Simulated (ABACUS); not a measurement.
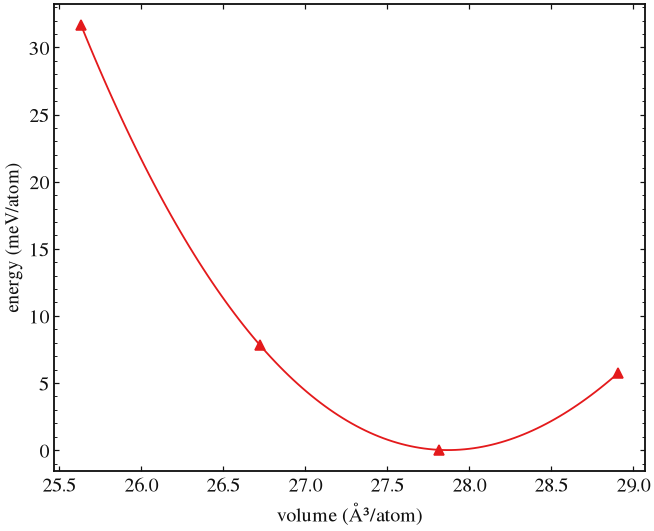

The plot gives the computed energy against volume for SnSe, space group Fm-3m (No. 225).

Structure:
```xyz
2
Lattice="0.0000 3.0100 3.0100 3.0100 0.0000 3.0100 3.0100 3.0100 0.0000" Properties=species:S:1:pos:R:3 pbc="T T T"
Sn    0.0000    0.0000    0.0000
Se    3.0100    3.0100    3.0100
```

Calculation (ABACUS 3.10.1): DFT in plane waves or numerical atomic orbitals with pseudopotentials, no spin polarisation; energies at scaled volumes of the given cell, shape and fractions fixed, counted from the fit's minimum, third-order Birch-Murnaghan fit. Level: PBE.

k mesh 7×7×7; occupations Fermi–Dirac; smearing width 0.05 eV; potentials PseudoDojo NC SR 0.5 PBE standard; wave cutoff 1361 eV; density cutoff 5442 eV; program settings basis TZDP.

From this curve and the settings, what does the calculation give for the pressure at the same points?

The pressure falls from 4.89 GPa at volume 25.63 Å³/atom to −1.66 GPa at 28.91 Å³/atom, and changes sign near 27.9 Å³/atom.

| volume (Å³/atom) | pressure (GPa) |
| --- | --- |
| 25.63 | 4.89 |
| 26.73 | 2.23 |
| 27.82 | 0.08 |
| 28.91 | −1.66 |

Note: home made orbitals.

Timing: 5 timed runs behind this (PBE equation of state; inputs of 2 atoms) took 9.5 to 49 s of wall time each (median 11 s), on 4 MPI ranks of Intel Xeon Platinum 8375C (Ice Lake). Launch command: `OMP_NUM_THREADS=1 mpirun -np 4 abacus > log`. The hosts were shared with other jobs, which can slow a run.
